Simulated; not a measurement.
## Single-point calculation of CrAgSe₂ (part 1 of 2)

The run: single-point calculation of CrAgSe₂ (8 atoms in the cell). Method and program: DFT, PBE, plane waves, PAW, Ueff = 3.7 eV on Cr d, spin-polarised.

The structure derives from an entry of the Crystallography Open Database. Figures and captions count atoms from 1; the log counts them from 0 in places.

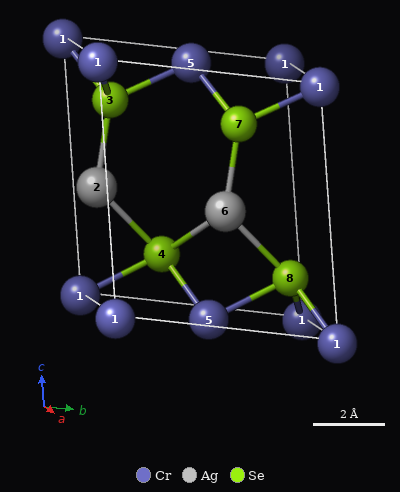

**Figure 1.** The input geometry (ball-and-stick view of the reduced cell, seen slightly off an axis; atoms are numbered from 1 in the order of the input). Near neighbours in the crystal (not all of them lie inside the picture): Cr has 6 Se at 2.58 to 2.65 Å; Ag has 4 Se at 2.55 to 2.80 Å; Se has 1 Ag at 2.55 Å and 3 Cr at 2.58 Å; Se has 3 Ag at 2.80 Å and 3 Cr at 2.65 Å.

**Input file**
```yaml
crystal:
  lattice:
    - [1.9190665124, 1.1079735675, 7.0250331849]
    - [-1.9190665124, 1.1079735675, 7.0250331849]
    - [0.0, -6.6478414052, 0.0]
  atoms:
    - { symbol: Cr, position: [-0.0070662053, -0.0070662053, -0.0023554018], spin: 3.0 }
    - { symbol: Ag, position: [0.217462758, 0.217462758, 0.072487586] }
    - { symbol: Se, position: [0.3990488881, 0.3990488881, 0.133016296] }
    - { symbol: Se, position: [1.0960545592, 1.0960545592, 0.3653515197] }
    - { symbol: Cr, position: [0.4929337947, 0.4929337947, 0.4976445982], spin: -3.0 }
    - { symbol: Ag, position: [0.717462758, 0.717462758, 0.572487586] }
    - { symbol: Se, position: [0.8990488881, 0.8990488881, 0.633016296] }
    - { symbol: Se, position: [1.5960545592, 1.5960545592, 0.8653515197] }
basis:
  ecutwfc: 300
  ecutrho_ratio: 4
kpoints:
  mp_grid: { grid: [4, 4, 2] }
hamiltonian:
  xc: pbe
  hubbard: { sites: [{ species: Cr, l: d, u_eff: 3.7 }] }
scf:
  occupations: { method: gaussian, width: 0.05 }
output:
  forces: true
  stress: true
  eigenvalues: true
  populations: true
  hubbard: { sites: [{ species: Cr, l: d }] }
magnetization:
  spin_polarized: true
```

Machine: 2 threads of Arm Neoverse N1, 24 GiB of memory available, shared host.

Launch command:
```bash
dft run input.yaml --threads 2 --pin off --max-ram 5120MiB --backend cpu --events-out ev --progress --plain --runs-dir out
```

**Log**
```
Warning: basis.ecutwfc = 300 eV is below the records' recommended 420 eV, and the density's cutoff is lower with it unless basis.ecutrho_ratio is high enough to keep the records' density cutoff: compare with a run at a higher cutoff
Warning: basis.ecutrho_ratio = 4 (ecutrho = 1200 eV) is below the records' recommended 1680 eV
Cr: projections on atomic orbitals take those of the free atom [Ne] 3s2 3p6 3d5 4s1, of charge +0.00 (hamiltonian.pseudopotentials.projection_atoms); the dataset's partial waves leave at most 7.0e-7 of an orbital's norm unspanned inside its sphere
Ag: projections on atomic orbitals take those of the free atom [Ar 3d10] 4s2 4p6 4d10 5s1, of charge +0.00 (hamiltonian.pseudopotentials.projection_atoms); the dataset's partial waves leave at most 1.2e-5 of an orbital's norm unspanned inside its sphere
Se: projections on atomic orbitals take those of the free atom [Ar] 3d10 4s2 4p4, of charge +0.00 (hamiltonian.pseudopotentials.projection_atoms); the dataset's partial waves leave at most 2.3e-6 of an orbital's norm unspanned inside its sphere
Engine: dft, aarch64-unknown-linux-gnu
Pseudopotentials: kind: paw
Pseudopotential: Cr, paw, valence charge 14, recommended cutoff 420 eV (normal), Cr.paw
Pseudopotential: Ag, paw, valence charge 19, recommended cutoff 420 eV (normal), Ag.paw
Pseudopotential: Se, paw, valence charge 16, recommended cutoff 420 eV (normal), Se.paw
Functional definition: PBE
  parameter kappa = 0.804
  parameter beta = 0.06672455060314922
  exchange = pbe_x(kappa = kappa, mu = beta*pi^2/3)
  correlation = pbe_c(beta = beta)
Crystal: 8 atoms, lattice volume = 179.246 Å³
Basis set: ecut = 300 eV, 2137 PW (Γ), exchange–correlation on 90×90×80 points (8 copies of the dense FFT grid, shifted against one another)
Bands: 82, of which v1, the nominal top of the filled ones, is band 65 counted from 1 (64 counted from 0)
Symmetry: 2 space group operations
Space group: Cm (ITA 8), of the structure as read, at distance tolerance 5.6e-5 Å
Magnetic group: BNS 8.35 (UNI 42), of the structure as read, at distance tolerance 5.6e-5 Å
k-points: 14 of 32 (time reversal used)
Non-local potential: Cr, projectors of the file, l = 0: 3, l = 1: 2, l = 2: 3, l = 3: 1
Non-local potential: Ag, projectors of the file, l = 0: 3, l = 1: 2, l = 2: 2, l = 3: 1
Non-local potential: Se, projectors of the file, l = 0: 2, l = 1: 2, l = 2: 3, l = 3: 1
PAW form: soft (Blöchl's): semilocal exchange-correlation on the pseudo side does not see the compensation charge
PAW one-centre angular grid: Cr, 590 points (default); XC on 64 Gauss nodes
PAW one-centre angular grid: Ag, 590 points (default); XC on 64 Gauss nodes
PAW one-centre angular grid: Se, 590 points (default); XC on 64 Gauss nodes
Initial density: superposition of atomic densities (chi_scale 0.1, normalization cell, long waves kept (reshape's long-wave potential 0.11 eV rms))
Starting moments: Σ|m| = 6 μB on 2 of 8 sites
Starting magnetic order: antiferromagnet; a translation exchanges its spin sublattices: spin-degenerate at every k-point
Initial wavefunctions: pseudopotential atomic-orbital guess
Functional: x = pbe(κ = 0.804, μ = 0.2195149727645171), c = pbe(β = 0.06672455060314922)
the translation (0.5, 0.5, 0.5) carries every atom to within crystal.symmetry.tolerance of an atom of its element with the starting moment reversed, but both spin channels are solved: the dense FFT box has an odd point count along it
SCF iter   1: F=—  HF=-43811.072858 eV  |F-HF|=—  |Δ(HF+E_count)|=         —  Δρ=4.48e-2 (↑4.48e-2 ↓4.48e-2)  dr2=2.09e1  dr2_m=1.19e0  M=-0.000 μB ∫|m|=8.442 μB  β_m=1.00  ethr=3.10e-3  ⟨swp⟩=4.6  Hψ=7036  notcnv=0  defer=99
preconditioner: auto → Kerker (q_TF=auto, 2.586 Å⁻¹)  [metal: Δε(μ)=0.048 eV  Ē_g=8.408 eV  σ=0.050 eV  W_gap=0.50  n_scr=50 (ndim 8)  ℏωp=21.1 eV  f_vac=0.068  D(μ)=7.78/eV (n_scr^D=66)]
spin=Collinear: Kerker preconditioning applied to the charge; magnetization (m = ρ↑ − ρ↓) channel mixes plain (no charge-response kernel on spin).
SCF iter   2: F=—  HF=-43810.253830 eV  |F-HF|=—  |Δ(HF+E_count)|=   8.19e-1  Δρ=1.37e-2 (↑1.37e-2 ↓1.37e-2)  dr2=3.30e0  dr2_m=6.86e-2  M=-0.000 μB ∫|m|=8.542 μB  β_m=1.00  ethr=3.10e-3  ⟨swp⟩=2.1  Hψ=3880  notcnv=0  defer=238
preconditioner: auto → Resta (q_TF=auto, 2.586 Å⁻¹)  ε∞=6.6  [insulator: Δε(μ)=0.095 eV  Ē_g=8.900 eV  σ=0.050 eV  W_gap=0.82  n_scr=50 (ndim 8)  ℏωp=21.1 eV  f_vac=0.065  D(μ)=0.89/eV (n_scr^D=2)  ε∞_Penn≈6.6]
spin=Collinear: Resta preconditioning applied to the charge; magnetization (m = ρ↑ − ρ↓) channel mixes plain (no charge-response kernel on spin).
SCF iter   3: F=—  HF=-43810.472781 eV  |F-HF|=—  |Δ(HF+E_count)|=   2.19e-1  Δρ=9.33e-3 (↑9.33e-3 ↓9.33e-3)  dr2=1.36e0  dr2_m=7.68e-3  M=0.000 μB ∫|m|=8.572 μB  β_m=1.00  ethr=2.54e-3  ⟨swp⟩=2.0  Hψ=2388  notcnv=0  defer=238
SCF iter   4: F=—  HF=-43810.440877 eV  |F-HF|=—  |Δ(HF+E_count)|=   3.19e-2  Δρ=2.67e-3 (↑2.67e-3 ↓2.67e-3)  dr2=3.71e-2  dr2_m=2.83e-3  M=0.000 μB ∫|m|=8.575 μB  β_m=1.00  ethr=1.04e-3  ⟨swp⟩=2.2  Hψ=3632  notcnv=0  defer=268
SCF iter   5: F=—  HF=-43810.559926 eV  |F-HF|=—  |Δ(HF+E_count)|=   1.19e-1  Δρ=3.07e-3 (↑3.07e-3 ↓3.07e-3)  dr2=7.16e-2  dr2_m=4.94e-3  M=-0.000 μB ∫|m|=8.481 μB  β_m=0.30  ethr=2.85e-5  ⟨swp⟩=2.1  Hψ=3426  notcnv=0  defer=286
SCF iter   6: F=—  HF=-43810.629394 eV  |F-HF|=—  |Δ(HF+E_count)|=   6.95e-2  Δρ=1.15e-3 (↑1.15e-3 ↓1.15e-3)  dr2=7.95e-3  dr2_m=1.17e-3  M=-0.000 μB ∫|m|=8.479 μB  β_m=1.00  ethr=2.85e-5  ⟨swp⟩=2.0  Hψ=2900  notcnv=0  defer=286
SCF iter   7: F=—  HF=-43810.671410 eV  |F-HF|=—  |Δ(HF+E_count)|=   4.20e-2  Δρ=5.29e-4 (↑5.29e-4 ↓5.29e-4)  dr2=1.25e-3  dr2_m=4.67e-5  M=0.000 μB ∫|m|=8.458 μB  β_m=0.30  ethr=6.12e-6  ⟨swp⟩=2.0  Hψ=2934  notcnv=0  defer=280
SCF iter   8: F=—  HF=-43810.692287 eV  |F-HF|=—  |Δ(HF+E_count)|=   2.09e-2  Δρ=4.18e-4 (↑4.18e-4 ↓4.18e-4)  dr2=2.62e-4  dr2_m=2.38e-4  M=0.000 μB ∫|m|=8.430 μB  β_m=0.30  ethr=9.60e-7  ⟨swp⟩=2.0  Hψ=3874  notcnv=0  defer=280
Mixer restart at iter 8: flushing history
spin-set hold released at iteration 8 (site moments contracting): the magnetisation degrees of freedom join the quasi-Newton model from the next iteration; the mixer history was flushed
SCF iter   9: F=—  HF=-43810.704113 eV  |F-HF|=—  |Δ(HF+E_count)|=   1.18e-2  Δρ=7.67e-4 (↑7.67e-4 ↓7.67e-4)  dr2=1.89e-3  dr2_m=7.13e-4  M=-0.000 μB ∫|m|=8.399 μB  β_m=0.65  ethr=2.01e-7  ⟨swp⟩=2.7  Hψ=3776  notcnv=0  defer=280
SCF iter  10: F=—  HF=-43810.718926 eV  |F-HF|=—  |Δ(HF+E_count)|=   1.48e-2  Δρ=5.15e-4 (↑5.15e-4 ↓5.15e-4)  dr2=4.50e-4  dr2_m=2.26e-4  M=0.000 μB ∫|m|=8.349 μB  β_m=0.74  ethr=2.01e-7  ⟨swp⟩=2.9  Hψ=4386  notcnv=0  defer=280
SCF iter  11: F=—  HF=-43810.721464 eV  |F-HF|=—  |Δ(HF+E_count)|=   2.54e-3  Δρ=7.41e-4 (↑7.41e-4 ↓7.41e-4)  dr2=1.83e-3  dr2_m=6.10e-4  M=0.000 μB ∫|m|=8.289 μB  β_m=0.87  ethr=2.01e-7  ⟨swp⟩=2.0  Hψ=3824  notcnv=0  defer=280
SCF iter  12: F=—  HF=-43810.721773 eV  |F-HF|=—  |Δ(HF+E_count)|=   3.09e-4  Δρ=1.35e-4 (↑1.35e-4 ↓1.35e-4)  dr2=2.15e-5  dr2_m=2.41e-5  M=-0.000 μB ∫|m|=8.269 μB  β_m=0.91  ethr=2.01e-7  ⟨swp⟩=2.1  Hψ=3844  notcnv=0  defer=280
SCF iter  13: F=—  HF=-43810.721817 eV  |F-HF|=—  |Δ(HF+E_count)|=   4.46e-5  Δρ=4.29e-5 (↑4.29e-5 ↓4.29e-5)  dr2=7.85e-6  dr2_m=1.04e-6  M=0.000 μB ∫|m|=8.258 μB  β_m=0.81  ethr=1.65e-8  ⟨swp⟩=2.0  Hψ=4026  notcnv=0  defer=280
SCF iter  14: F=—  HF=-43810.721817 eV  |F-HF|=—  |Δ(HF+E_count)|=   5.91e-7  Δρ=2.48e-5 (↑2.48e-5 ↓2.48e-5)  dr2=3.01e-6  dr2_m=3.42e-7  M=-0.000 μB ∫|m|=8.255 μB  β_m=0.91  ethr=6.04e-9  ⟨swp⟩=2.0  Hψ=3836  notcnv=0  defer=280
SCF iter  15: F=-43810.721817 eV  HF=-43810.721817 eV  |F-HF|=6.84e-8  |Δ(HF+E_count)|=   1.65e-7  Δρ=3.77e-6 (↑3.68e-6 ↓3.77e-6)  dr2=7.76e-8  dr2_m=5.00e-9  M=0.000 μB ∫|m|=8.255 μB  ethr=7.69e-11  ⟨swp⟩=9.4  Hψ=10568  notcnv=0
SCF 1 converged in 15 iterations: F = -43810.721817 eV  dr2 = 7.76e-8
  greatest PAW one-centre occupation: 1.001 electrons in one spin orbital (limit 2), on the Ag atom at site 5 (counted from 0), in its partial waves of l = 0
```

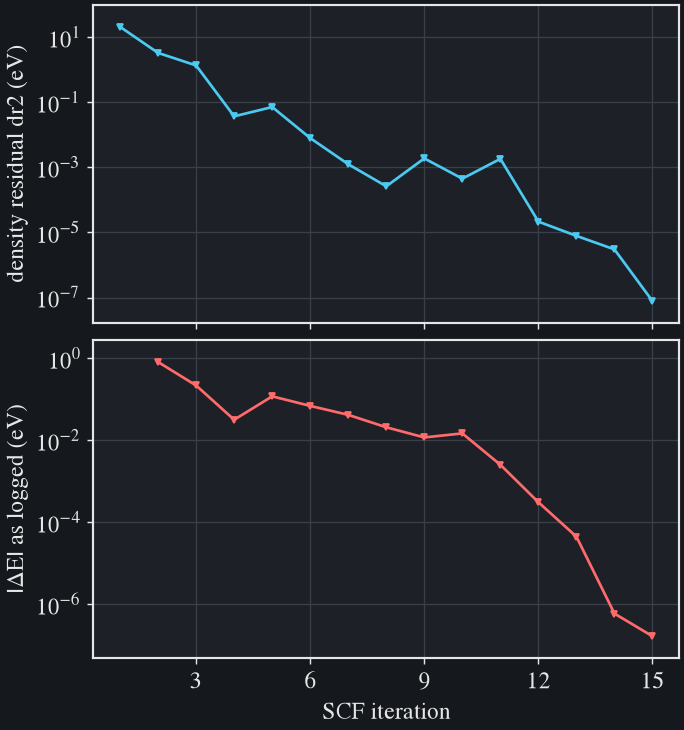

**Figure 2.** Convergence of the self-consistent field: density residual dr2 and size of the energy change against the SCF iteration. The residual falls unevenly and jumps up by a factor of two or more 2 times on the way down.

```
WARN: an SCF from ferromagnetic starting moments (-3.42, 0.00, 0.00, 0.00, -3.42, 0.00, 0.00, 0.00 Bohr magnetons, atom by atom) was not made, by what the run has read of turns of its moments that order reads lower: the deck asks for what bars it, or types moments that do (magnetization.spin_polarized, in the input reference, names some of the keys), or the run goes by scf.lower_state_search: light, the default, which as a rule tries one only behind a close that has lost an order of both signs, or on which an open d or half-filled 4f shell of a PAW file has lost a moment that was set nearer to Hund's than to what is left; or, under a Hubbard U, one that names an f shell that the input leaves bare beside given moments, or a larger moment for a shell of low spin that is given one. standard, with a start from the atoms, tries one behind each close (in a relaxation, ahead of its steps or at their end). To set out from that order, type those moments (crystal.atoms[].spin; where shells were raised to Hund's moment, beside crystal.symmetry.detect: false) under scf.lower_state_search: light. The bands of the close that named these starting moments, or of the one ahead of a search that led to it (under cold or Methfessel-Paxton smearing those of the Gaussian ahead of it) read a cost of -31.45 meV for the turn to them, carried on from a small turn (-31.45 by the pairs of d shells alone)
SCF converged after 15 iterations
Magnetization: 0.0000 μB (65.0000 up, 65.0000 down)
Absolute magnetization: 8.2632 μB (∫|ρ↑−ρ↓|, with the PAW one-centre terms)
Spin contamination: 3.7559 ħ² per cell (⟨S²⟩ above its minimum at these occupations)
Per-site moments (μB) at R_I (Å): [(3.293147728598118, 1.063771675562311), (0.0009757157591252427, 1.0524100866428068), (-0.07746746063580565, 1.0524100866428068), (0.05841206682920108, 1.0921204057499108), (-3.2931466924058994, 1.0637716755623103), (-0.000975840925529457, 1.0524100866428068), (0.07746725213937555, 1.0524100866428068), (-0.05841226828423618, 1.0921204057499105)]
Free energy (F): -43810.721817 eV
Harris-Foulkes:  -43810.721817 eV  (|F-HF|=6.84e-8)
Internal energy: -43810.721816 eV  (E = F + TS)
E sigma→0 (E₀):  -43810.721816 eV
Entropy (-TS):   -0.000001 eV (-0.000 meV/atom)
Fermi energy:    9.759518 eV
```

The run behind this (8 atoms in its input) needed 39 s of wall time on 2 threads of Arm Neoverse N1. The machine was shared, so the time is rough. The program was a development build.
